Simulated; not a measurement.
# GaNi3 (Pm-3m): relaxation for a chemical potential

A reference phase for chemical potentials: GaNi3 (Pm-3m).

Method: plane-wave PAW DFT, r2SCAN; relaxation of a reference phase for chemical potentials; PAW set soft_1.

### 1. Starting point

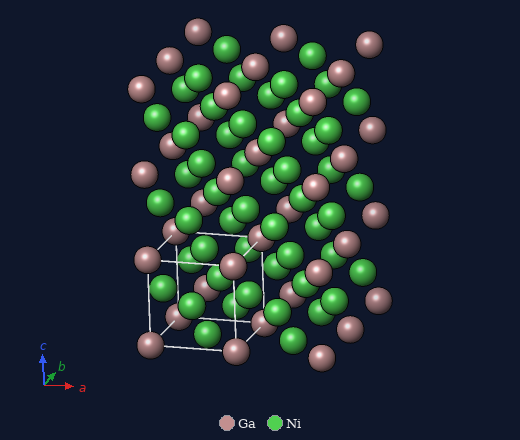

Start, viewed slightly off an axis; gallium pink, nickel green. 2×2×3 cells are drawn. Some periodic images of atoms are drawn too.

### 2. Reference phase

Lattice and positions are set free, within the symmetry that the program keeps.

r2scan/input.yaml

```yaml
crystal:
  lattice:
    - [3.5365384, 0.0, 0.0]
    - [0.0, 3.5365384, 0.0]
    - [0.0, 0.0, 3.5365384]
  atoms:
    - { symbol: Ga, position: [0.0, 0.0, 0.0] }
    - { symbol: Ni, position: [0.5, 0.0, 0.5], spin: 1.5 }
    - { symbol: Ni, position: [0.0, 0.5, 0.5], spin: 1.5 }
    - { symbol: Ni, position: [0.5, 0.5, 0.0], spin: 1.5 }
magnetization:
  spin_polarized: true
basis:
  ecutwfc: 500
  xc_grid: 2
hamiltonian:
  xc: r2scan
  pseudopotentials: { kind: paw, paw: { folder: soft_1 } }
kpoints:
  mp_grid: { grid: [11, 11, 11] }
scf:
  occupations: { method: fermi_dirac, width: 0.05 }
  max_iter: 150
output:
  forces: true
  stress: true
relax:
  f_tol: 0.01
  max_steps: 60
  cell: {}
checkpoint:
  write: "../r2scan.run"
  compress: false
  write_wavefunctions: false
  write_every: 100000
```

Run with:

```bash
> dft run input.yaml --threads 4 --pin off --max-ram 6594MiB --backend cpu --events-out ev --progress --plain --runs-dir out
```

Numbers of over 12 decimals in the logs are rounded to 6 here.

What it wrote:

```text
[... repeated set-up lines and file paths are left out, and long positions are rounded to six places ...]
Engine: dft, x86_64-unknown-linux-gnu
Pseudopotentials: kind: paw
Pseudopotential: Ga, paw, valence charge 13, recommended cutoff 500 eV (meta_gga), soft_1/Ga.paw
Pseudopotential: Ni, paw, valence charge 18, recommended cutoff 500 eV (meta_gga), soft_1/Ni.paw
Functional definition: r2SCAN
  parameter k0 = 0.174
  parameter k1 = 0.065
  parameter a1 = 4.9479
  exchange = r2scan_x(k0 = k0, k1 = k1, a1 = a1)
  correlation = r2scan_c
Crystal: 4 atoms, lattice volume = 44.232 Å³
Basis set: ecut = 500 eV, 1141 PW (Γ), exchange–correlation on 54×54×54 points (8 copies of the dense FFT grid, shifted against one another)
Bands: 43, of which v1, the nominal top of the filled ones, is band 34 counted from 1 (33 counted from 0)
Symmetry: 48 space group operations
Space group: Pm-3m (ITA 221), of the structure as read, at distance tolerance 3.5e-5 Å
Magnetic group: BNS 221.92 (UNI 1594), of the structure as read, at distance tolerance 3.5e-5 Å
k-points: 56 of 1331
Non-local potential: Ga, projectors of the file, l = 0: 2, l = 1: 2, l = 2: 3, l = 3: 1
Non-local potential: Ni, projectors of the file, l = 0: 3, l = 1: 2, l = 2: 3, l = 3: 1
PAW form: soft (Blöchl's): semilocal exchange-correlation on the pseudo side does not see the compensation charge
PAW frozen core: Ga, regenerated for the run's functional (the file was generated under x = pbe(κ = 0.804, μ = 0.219515), c = pbe(β = 0.066725))
PAW frozen core: Ni, regenerated for the run's functional (the file was generated under x = pbe(κ = 0.804, μ = 0.219515), c = pbe(β = 0.066725))
PAW one-centre angular grid: Ga, 590 points (default); XC on 160 Gauss nodes
PAW one-centre angular grid: Ni, 590 points (default); XC on 160 Gauss nodes
Initial density: superposition of atomic densities (chi_scale 0.1, normalization cell)
Starting moments: Σ|m| = 4.5 μB on 3 of 4 sites
Initial wavefunctions: pseudopotential atomic-orbital guess
Functional: x = r2scan, c = r2scan; τ floored in thin density (d = 2e-4 eV/Å³)
iter 1 solved again at ethr=1.20e-3 eV; its pass at ethr=3.10e-3 eV (dr2=8.01e-1 eV) is discarded
SCF iter   1: F=—  HF=-21323.056421 eV  |F-HF|=—  |Δ(HF+E_count)|=         —  Δρ=5.51e-2 (↑5.51e-2 ↓3.36e-2)  dr2=7.01e-1  dr2_τ=2.93e-2  dr2_m=5.82e-1  M=2.848 μB ∫|m|=3.391 μB  β_m=0.82  ethr=1.20e-3  ⟨swp⟩=3.2  Hψ=29193  notcnv=0
Mixer restart at iter 1: flushing history
preconditioner: auto → Kerker (q_TF=auto, 2.924 Å⁻¹)  [metal: Δε(μ)=0.008 eV  Ē_g=12.941 eV  σ=0.050 eV  W_gap=0.04  n_scr=18 (ndim 8)  ℏωp=36.6 eV  f_vac=0.000  D(μ)=5.48/eV (n_scr^D=80)]
spin=Collinear: Kerker preconditioning applied to the charge; magnetization (m = ρ↑ − ρ↓) channel mixes plain (no charge-response kernel on spin).
SCF iter   2: F=—  HF=-21323.531956 eV  |F-HF|=—  |Δ(HF+E_count)|=   4.76e-1  Δρ=2.95e-2 (↑1.81e-2 ↓2.95e-2)  dr2=3.52e-1  dr2_τ=3.44e-3  dr2_m=1.32e-1  M=2.425 μB ∫|m|=3.204 μB  β_m=1.00  ethr=1.05e-3  ⟨swp⟩=4.4  Hψ=9205  notcnv=0  defer=19  κ⁻¹=1.0e0(r=1)
SCF iter   3: F=—  HF=-21324.730053 eV  |F-HF|=—  |Δ(HF+E_count)|=    1.20e0  Δρ=2.63e-2 (↑1.22e-2 ↓2.63e-2)  dr2=4.11e-1  dr2_τ=1.43e-3  dr2_m=5.95e-2  M=2.090 μB ∫|m|=3.020 μB  β_m=1.00  ethr=5.26e-4  ⟨swp⟩=2.6  Hψ=6583  notcnv=0  defer=307  κ⁻¹=1.3e-2(r=2)
SCF iter   4: F=—  HF=-21326.385012 eV  |F-HF|=—  |Δ(HF+E_count)|=    1.65e0  Δρ=1.70e-2 (↑8.87e-3 ↓1.70e-2)  dr2=2.99e-1  dr2_τ=8.74e-4  dr2_m=2.19e-2  M=1.607 μB ∫|m|=2.572 μB  β_m=1.00  ethr=5.26e-4  ⟨swp⟩=3.0  Hψ=8035  notcnv=0  defer=307  κ⁻¹=7.1e-3(r=3)
SCF iter   5: F=—  HF=-21327.182419 eV  |F-HF|=—  |Δ(HF+E_count)|=         —  Δρ=1.23e-2 (↑7.73e-3 ↓1.23e-2)  dr2=1.15e-1  dr2_τ=4.09e-4  dr2_m=2.19e-2  M=0.997 μB ∫|m|=1.642 μB  β_m=1.00  ethr=4.46e-4  ⟨swp⟩=3.5  Hψ=10299  notcnv=0  defer=318
Mixer restart at iter 5: flushing history
SCF iter   6: F=—  HF=-21327.192455 eV  |F-HF|=—  |Δ(HF+E_count)|=   1.00e-2  Δρ=7.14e-3 (↑5.62e-3 ↓7.14e-3)  dr2=7.26e-2  dr2_τ=1.78e-4  dr2_m=3.96e-3  M=0.982 μB ∫|m|=1.547 μB  β_m=1.00  ethr=1.71e-4  ⟨swp⟩=2.0  Hψ=5918  notcnv=0  defer=321  κ⁻¹=1.0e0(r=1)
SCF iter   7: F=—  HF=-21327.241462 eV  |F-HF|=—  |Δ(HF+E_count)|=   4.90e-2  Δρ=3.36e-3 (↑3.36e-3 ↓3.06e-3)  dr2=1.52e-2  dr2_τ=4.97e-5  dr2_m=5.23e-5  M=0.955 μB ∫|m|=1.396 μB  β_m=1.00  ethr=1.08e-4  ⟨swp⟩=2.6  Hψ=7483  notcnv=0  defer=321  κ⁻¹=5.7e-2(r=2)
SCF iter   8: F=—  HF=-21327.258674 eV  |F-HF|=—  |Δ(HF+E_count)|=   1.72e-2  Δρ=3.10e-3 (↑2.83e-3 ↓3.10e-3)  dr2=8.61e-3  dr2_τ=6.78e-5  dr2_m=2.04e-5  M=0.948 μB ∫|m|=1.370 μB  β_m=1.00  ethr=2.27e-5  ⟨swp⟩=2.1  Hψ=8770  notcnv=0  defer=321  κ⁻¹=3.7e-3(r=3)
SCF iter   9: F=—  HF=-21327.262676 eV  |F-HF|=—  |Δ(HF+E_count)|=   4.00e-3  Δρ=2.60e-3 (↑9.36e-4 ↓2.60e-3)  dr2=1.19e-3  dr2_τ=1.36e-5  dr2_m=1.14e-3  M=0.950 μB ∫|m|=1.405 μB  β_m=1.00  ethr=1.29e-5  ⟨swp⟩=2.0  Hψ=8670  notcnv=0  defer=321  κ⁻¹=8.7e-4(r=4)
SCF iter  10: F=—  HF=-21327.263368 eV  |F-HF|=—  |Δ(HF+E_count)|=   6.92e-4  Δρ=4.84e-4 (↑4.79e-4 ↓4.84e-4)  dr2=1.83e-4  dr2_τ=1.91e-6  dr2_m=7.23e-7  M=0.947 μB ∫|m|=1.363 μB  β_m=1.00  ethr=1.77e-6  ⟨swp⟩=2.0  Hψ=7106  notcnv=0  defer=319  κ⁻¹=6.1e-4(r=5)
SCF iter  11: F=—  HF=-21327.263516 eV  |F-HF|=—  |Δ(HF+E_count)|=   1.47e-4  Δρ=7.75e-4 (↑4.23e-4 ↓7.75e-4)  dr2=2.59e-4  dr2_τ=1.10e-6  dr2_m=1.67e-5  M=0.947 μB ∫|m|=1.366 μB  β_m=1.00  ethr=2.73e-7  ⟨swp⟩=2.0  Hψ=8679  notcnv=0  defer=319  κ⁻¹=1.6e-4(r=6)
SCF iter  12: F=—  HF=-21327.263633 eV  |F-HF|=—  |Δ(HF+E_count)|=   1.17e-4  Δρ=1.78e-4 (↑1.78e-4 ↓1.08e-4)  dr2=1.62e-5  dr2_τ=1.22e-7  dr2_m=7.79e-7  M=0.945 μB ∫|m|=1.357 μB  β_m=1.00  ethr=2.73e-7  ⟨swp⟩=2.1  Hψ=8293  notcnv=0  defer=319  κ⁻¹=3.2e-5(r=7)
SCF iter  13: F=—  HF=-21327.263621 eV  |F-HF|=—  |Δ(HF+E_count)|=   1.19e-5  Δρ=8.29e-5 (↑8.29e-5 ↓7.49e-5)  dr2=2.24e-6  dr2_τ=7.28e-8  dr2_m=4.94e-7  M=0.945 μB ∫|m|=1.358 μB  β_m=1.00  ethr=2.42e-8  ⟨swp⟩=2.1  Hψ=6011  notcnv=0  defer=319  κ⁻¹=4.5e-6(r=8)
SCF iter  14: F=—  HF=-21327.263669 eV  |F-HF|=—  |Δ(HF+E_count)|=   4.83e-5  Δρ=6.83e-5 (↑5.75e-5 ↓6.83e-5)  dr2=3.64e-6  dr2_τ=9.14e-9  dr2_m=3.07e-8  M=0.946 μB ∫|m|=1.362 μB  β_m=1.00  ethr=3.35e-9  ⟨swp⟩=2.7  Hψ=8958  notcnv=0  defer=319  κ⁻¹=1.8e-6(r=8)
SCF iter  15: F=—  HF=-21327.263672 eV  |F-HF|=—  |Δ(HF+E_count)|=   2.44e-6  Δρ=1.85e-5 (↑1.68e-5 ↓1.85e-5)  dr2=1.83e-7  dr2_τ=4.13e-9  dr2_m=1.86e-8  M=0.947 μB ∫|m|=1.362 μB  β_m=1.00  ethr=3.35e-9  ⟨swp⟩=2.0  Hψ=7652  notcnv=0  defer=319  κ⁻¹=2.6e-6(r=8)
SCF iter  16: F=—  HF=-21327.263672 eV  |F-HF|=—  |Δ(HF+E_count)|=   3.57e-7  Δρ=1.41e-5 (↑1.12e-5 ↓1.41e-5)  dr2=7.09e-8  dr2_τ=1.93e-9  dr2_m=8.00e-9  M=0.947 μB ∫|m|=1.363 μB  β_m=1.00  ethr=2.73e-10  ⟨swp⟩=2.0  Hψ=8569  notcnv=0  defer=319  κ⁻¹=9.6e-7(r=8)
SCF iter  17: F=—  HF=-21327.263673 eV  |F-HF|=—  |Δ(HF+E_count)|=   6.56e-7  Δρ=3.16e-6 (↑3.16e-6 ↓2.78e-6)  dr2=5.01e-9  dr2_τ=1.15e-10  dr2_m=9.02e-10  M=0.947 μB ∫|m|=1.363 μB  β_m=1.00  ethr=1.06e-10  ⟨swp⟩=2.0  Hψ=8574  notcnv=0  defer=319  κ⁻¹=2.0e-6(r=8)
SCF iter  18: F=-21327.263673 eV  HF=-21327.263673 eV  |F-HF|=6.26e-9  |Δ(HF+E_count)|=   7.75e-9  Δρ=4.87e-6 (↑2.34e-6 ↓4.87e-6)  dr2=7.68e-9  dr2_τ=1.09e-10  dr2_m=1.78e-9  M=0.947 μB ∫|m|=1.363 μB  ethr=7.48e-12  ⟨swp⟩=2.1  Hψ=17354  notcnv=0
SCF 1 converged in 18 iterations: F = -21327.263673 eV  dr2 = 7.68e-9
  greatest PAW one-centre occupation: 1.001 electrons in one spin orbital (limit 2), on the Ni atom at site 1 (counted from 0), in its partial waves of l = 1
relax step   1: F+E_penalty+E_count = -21327.26367274 eV  Δ(F+E_penalty+E_count) = +0.000e0 eV  max|allowed force component| = 4.086e-28 eV/Å  Δτ_max = 0.0000 Å  P = +0.658 GPa  Ω = 44.232 Å³  (18 SCF iters, dr2 threshold 1.00e-7 eV, accepted)
[... the SCF cycles and remarks between the steps are left out from here to the last step ...]
relax step   2: F+E_penalty+E_count = -21327.26383364 eV  Δ(F+E_penalty+E_count) = -1.609e-4 eV  max|allowed force component| = 2.284e-29 eV/Å  Δτ_max = 0.0000 Å  P = +0.289 GPa  Ω = 44.310 Å³  energy of the carried Pulay correction = -7.152e-5 eV  (9 SCF iters, dr2 threshold 4.00e-7 eV, accepted)
relax step   3: F+E_penalty+E_count = -21327.26383511 eV  Δ(F+E_penalty+E_count) = -1.469e-6 eV  max|allowed force component| = 4.648e-29 eV/Å  Δτ_max = 0.0000 Å  P = +0.006 GPa  Ω = 44.372 Å³  energy of the carried Pulay correction = -1.278e-4 eV  (9 SCF iters, dr2 threshold 2.09e-7 eV, accepted)
Initial wavefunctions: pseudopotential atomic-orbital guess (no wavefunctions were taken with the density)
iter 1 solved again at ethr=9.47e-10 eV; its pass at ethr=3.10e-3 eV (dr2=6.35e-7 eV) is discarded
SCF iter   1: F=—  HF=-21327.263939 eV  |F-HF|=—  |Δ(HF+E_count)|=         —  Δρ=2.22e-5 (↑1.70e-5 ↓2.22e-5)  dr2=3.50e-7  dr2_τ=1.39e-9  dr2_m=3.22e-9  M=0.948 μB ∫|m|=1.367 μB  β_m=1.00  ethr=9.47e-10  ⟨swp⟩=5.3  Hψ=39071  notcnv=0
SCF iter   2: F=—  HF=-21327.263937 eV  |F-HF|=—  |Δ(HF+E_count)|=   1.71e-6  Δρ=9.60e-6 (↑5.82e-6 ↓9.60e-6)  dr2=6.52e-8  dr2_τ=1.77e-9  dr2_m=1.68e-9  M=0.948 μB ∫|m|=1.367 μB  β_m=1.00  ethr=5.22e-10  ⟨swp⟩=2.0  Hψ=6564  notcnv=0  κ⁻¹=1.0e0(r=1)
SCF iter   3: F=—  HF=-21327.263937 eV  |F-HF|=—  |Δ(HF+E_count)|=   8.72e-9  Δρ=1.81e-6 (↑1.81e-6 ↓1.78e-6)  dr2=1.69e-9  dr2_τ=1.35e-10  dr2_m=3.07e-10  M=0.948 μB ∫|m|=1.367 μB  β_m=1.00  ethr=9.73e-11  ⟨swp⟩=2.1  Hψ=7302  notcnv=0  κ⁻¹=1.0e-3(r=2)
SCF iter   4: F=—  HF=-21327.263937 eV  |F-HF|=—  |Δ(HF+E_count)|=   2.85e-8  Δρ=2.02e-6 (↑2.02e-6 ↓1.38e-6)  dr2=1.35e-9  dr2_τ=4.00e-11  dr2_m=9.60e-11  M=0.948 μB ∫|m|=1.367 μB  β_m=1.00  ethr=2.52e-12  ⟨swp⟩=2.3  Hψ=8760  notcnv=0  κ⁻¹=1.9e-4(r=3)
SCF iter   5: F=—  HF=-21327.263937 eV  |F-HF|=—  |Δ(HF+E_count)|=   2.96e-8  Δρ=1.51e-6 (↑7.90e-7 ↓1.51e-6)  dr2=1.82e-9  dr2_τ=4.72e-12  dr2_m=6.99e-11  M=0.948 μB ∫|m|=1.367 μB  β_m=1.00  ethr=2.01e-12  ⟨swp⟩=2.0  Hψ=8604  notcnv=0  κ⁻¹=3.8e-5(r=4)
SCF iter   6: F=—  HF=-21327.263937 eV  |F-HF|=—  |Δ(HF+E_count)|=   6.88e-9  Δρ=2.57e-6 (↑1.41e-6 ↓2.57e-6)  dr2=4.47e-9  dr2_τ=3.74e-12  dr2_m=1.43e-10  M=0.948 μB ∫|m|=1.367 μB  β_m=1.00  ethr=2.01e-12  ⟨swp⟩=2.0  Hψ=7064  notcnv=0  κ⁻¹=1.0e-5(r=5)
SCF iter   7: F=—  HF=-21327.263937 eV  |F-HF|=—  |Δ(HF+E_count)|=   7.98e-9  Δρ=1.16e-6 (↑5.35e-7 ↓1.16e-6)  dr2=7.38e-10  dr2_τ=1.03e-12  dr2_m=4.16e-11  M=0.948 μB ∫|m|=1.367 μB  β_m=1.00  ethr=2.01e-12  ⟨swp⟩=2.0  Hψ=8625  notcnv=0  κ⁻¹=3.7e-6(r=6)
SCF iter   8: F=—  HF=-21327.263937 eV  |F-HF|=—  |Δ(HF+E_count)|=   2.19e-9  Δρ=1.94e-7 (↑1.20e-7 ↓1.94e-7)  dr2=7.31e-12  dr2_τ=1.94e-13  dr2_m=4.14e-12  M=0.948 μB ∫|m|=1.367 μB  β_m=1.00  ethr=1.10e-12  ⟨swp⟩=2.0  Hψ=8589  notcnv=0  κ⁻¹=8.8e-7(r=7)
SCF iter   9: F=—  HF=-21327.263937 eV  |F-HF|=—  |Δ(HF+E_count)|=  3.27e-10  Δρ=2.62e-7 (↑1.29e-7 ↓2.62e-7)  dr2=3.26e-11  dr2_τ=9.45e-14  dr2_m=1.93e-12  M=0.948 μB ∫|m|=1.367 μB  β_m=1.00  ethr=1.00e-12  ⟨swp⟩=1.6  Hψ=5327  notcnv=0  κ⁻¹=3.5e-7(r=8)
SCF iter  10: F=—  HF=-21327.263937 eV  |F-HF|=—  |Δ(HF+E_count)|=  1.46e-11  Δρ=7.37e-8 (↑3.70e-8 ↓7.37e-8)  dr2=2.51e-12  dr2_τ=1.51e-14  dr2_m=1.49e-13  M=0.948 μB ∫|m|=1.367 μB  β_m=1.00  ethr=1.00e-12  ⟨swp⟩=1.0  Hψ=4816  notcnv=0  κ⁻¹=1.4e-6(r=8)
SCF iter  11: F=-21327.263937 eV  HF=-21327.263937 eV  |F-HF|=3.64e-12  |Δ(HF+E_count)|=  3.64e-12  Δρ=4.53e-8 (↑2.43e-8 ↓4.53e-8)  dr2=1.29e-12  dr2_τ=3.61e-15  dr2_m=5.04e-14  M=0.948 μB ∫|m|=1.367 μB  ethr=1.00e-12  ⟨swp⟩=3.0  Hψ=15799  notcnv=0
SCF 4 converged in 11 iterations: F = -21327.263937 eV  dr2 = 1.29e-12
relax step   4: F+E_penalty+E_count = -21327.26393691 eV  Δ(F+E_penalty+E_count) = -1.018e-4 eV  max|allowed force component| = 1.657e-29 eV/Å  Δτ_max = 0.0000 Å  P = +0.009 GPa  Ω = 44.372 Å³  stress off target by 9.10e-3 GPa  SCF on the basis re-selected at this cell (its energy is not comparable with the rows above)  (11 SCF iters)
basis re-selected at this cell: Δ(F+E_penalty+E_count) = -1.018e-4 eV, ΔP = +0.004 GPa vs the last step (what re-selecting the basis moved, of the pressure what is left beyond the Pulay correction that the steps carried, after the strain that the cell walked [...]
SCF converged after 11 iterations
Stability not checked: this state was not tested for a lower state beside it, because the mixer in use, unlike msr1, does not test its closes by its own steps (another_mixer; see scf.mixing.algorithm and scf.lower_state_search)
Magnetization: 0.9484 μB (33.9742 up, 33.0258 down)
Absolute magnetization: 1.3665 μB (∫|ρ↑−ρ↓|, with the PAW one-centre terms)
Spin contamination: 0.0462 ħ² per cell (⟨S²⟩ above its minimum at these occupations)
Per-site moments (μB) at R_I (Å): [(-0.027534, 1.032634), (0.372888, 1.032634), (0.372888, 1.032634), [... 1 left out ...]
Free energy (F): -21327.263937 eV
Harris-Foulkes:  -21327.263937 eV  (|F-HF|=3.64e-12)
Internal energy: -21327.245258 eV  (E = F + TS)
E sigma→0 (E₀):  -21327.254597 eV
Entropy (-TS):   -0.018679 eV (-4.670 meV/atom)
Fermi energy:    17.397636 eV
--- Per-component energies (eV) ---
  E_band       = -895.060583
  E_kinetic    = 1135.855221
  E_local      = -9376.752919  (includes V_loc(G=0)·N_el)
  E_nonlocal   = -431.199552
  E_hartree    = 5301.402771
  E_xc         = -386.012662
  E_vxc        = -542.684321  (∫ρ·V_xc dr)
  E_paw        = -7018.952301  (= ΣΔE_a)
  E_vpaw       = -2319.031307  (= ΣTr[D̂ρ^β])
  E_aug_tail   = 0.001504  (compensation charges beyond the density's cutoff)
  E_vtau       = 35.945405  (kinetic-family band-sum trace: ∫τ·v_τ [+ j·A + Jᵃ·Aᵃ] dr)
  E_ewald      = -10550.034052
  E_core_change = -1.553268  (= ΣΔE_core)
  E_smearing   = -0.018679  (= −TS)
  E_closure    = -0.000000  (closes the sum)
  Σ components = -21327.263937   (vs F -21327.263937, Δ=0.00e0)
--- Forces (eV/Å), atoms counted from 1 ---
  atom   1  Ga     0.00000000    -0.00000000    -0.00000000
  atom   2  Ni     0.00000000    -0.00000000     0.00000000
  atom   3  Ni    -0.00000000     0.00000000    -0.00000000
  atom   4  Ni     0.00000000     0.00000000    -0.00000000
  max |Σ_I F_I| component: 6.00e-29 eV/Å
--- Stress (GPa, compression-positive) ---
        0.009095      -0.000000       0.000000
       -0.000000       0.009095       0.000000
        0.000000       0.000000       0.009095
  P = ⅓ Tr σ = 0.0091 GPa (0.091 kbar)
--- Relaxed structure (3 steps of the walk, 3 accepted, 1 SCFs on fresh bases) ---
  F+E_penalty+E_count = -21327.26393691 eV   max|allowed force component| = 1.657e-29 eV/Å   (the final SCF, on the basis selected at the relaxed cell)
  cell:  # Å, volume = 44.3724 Å³
    - [3.540280, 0, 0]
    - [0, 3.540280, 0.0]
    - [0, 0.0, 3.540280]
  atoms:
    - { symbol: Ga, position: [0, 0, 0] }
    - { symbol: Ni, position: [0.5, 0, 0.5] }
    - { symbol: Ni, position: [0, 0.5, 0.5] }
    - { symbol: Ni, position: [0.5, 0.5, 0] }
```

It took 23 s on 4 threads of Intel Xeon Gold 6455B (Sapphire Rapids), shared host; peak memory 0.6 GiB; 84 s of CPU time.

Step by step:

```tsv
step	energy less that of the first step (eV)	largest force component (eV/Å)	pressure (GPa)	volume (Å³)
1	0.0000	0.0000	0.66	44.23
2	-0.0002	0.0000	0.29	44.31
3	-0.0002	0.0000	0.01	44.37
4*	-0.0003	0.0000	0.01	44.37
```

Relaxation steps marked * repeat the geometry before them on a plane-wave basis chosen anew for their cell, so energy and pressure can jump there.

Forces are held to the 48 operations that the run works with; a distortion that breaks them can't arise in this run.

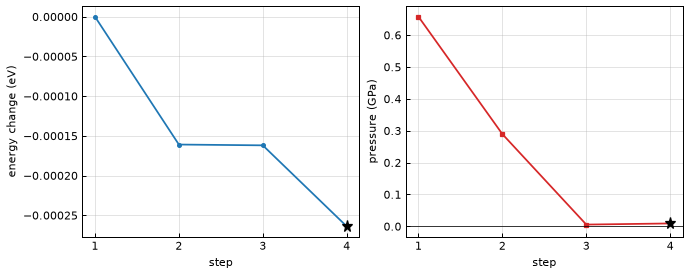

Energy and pressure along the relaxation. Stars mark steps on a basis chosen anew.

```tsv
conventional cell, symmetrised	before	after	change
a (Å)	3.537	3.540	+0.1 %
b (Å)	3.537	3.540	+0.1 %
c (Å)	3.537	3.540	+0.1 %
volume (Å³/atom)	11.06	11.09	+0.3 %
```

Final coordinates:

```xyz
4
Lattice="3.5403 0.0000 0.0000 0.0000 3.5403 0.0000 0.0000 0.0000 3.5403" Properties=species:S:1:pos:R:3 pbc="T T T"
Ga    0.0000    0.0000    0.0000
Ni    1.7701    0.0000    1.7701
Ni    0.0000    1.7701    1.7701
Ni    1.7701    1.7701    0.0000
```

This step gave:

```
total moment                          : 0.9484 μB
integral of the absolute spin density : 1.367 μB
site moments                          : -0.02753, 0.3729, 0.3729, 0.3729 μB
spin contamination                    : 0.04621
energy per atom on the program's zero : -5331.8136 eV
```

Site moment by atom:

```tsv
atom	site moment (μB)
Ga1	-0.028
Ni2	0.373
Ni3	0.373
Ni4	0.373
```

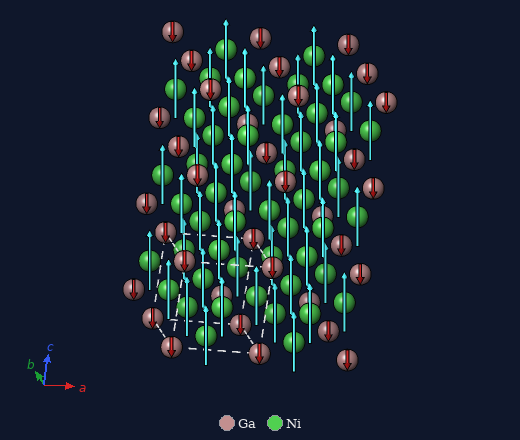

Site moment as arrows, the longest 0.373 μB. Up and down stand for the sign. Arrows give size and sign along the axis of quantisation, drawn up and down the page. Each arrow also spans its atom, so small moments look longer than they are. The two directions have two colours. 2×2×3 cells are drawn. Some periodic images of atoms are drawn too.

### 3. Results

```
formation energy from Ga (alpha-Ga (Cmce)) and Ni (fcc) : -0.277 eV/atom
volume per atom, start and end                          : 11.06 and 11.09 Å³
cell vectors at the end, lengths                        : 3.540, 3.540, 3.540 Å
total moment per atom                                   : 0.24 μB
```

**Reading.** The cell grew by 0.3 % in volume. The energy per atom is on the program's own zero and has a meaning only in differences between runs alike. One magnetic start was tried, so a lower magnetic order may exist. More than half of the starting moments were lost; a state of higher spin may be the true one.

[Logs are printed without paths, hosts, clocks, repeated set-up lines and the standing remarks that a program may print on its own settings, such as how far it seeks lower states.]

[Elemental Th, Pa, Ac and Ra were run at their measured lattice, without relaxation.]

[Hosts, paths, dates, database ids (printed as entryN), source tags and the programs' standing remarks are cut or masked in the printed files.]
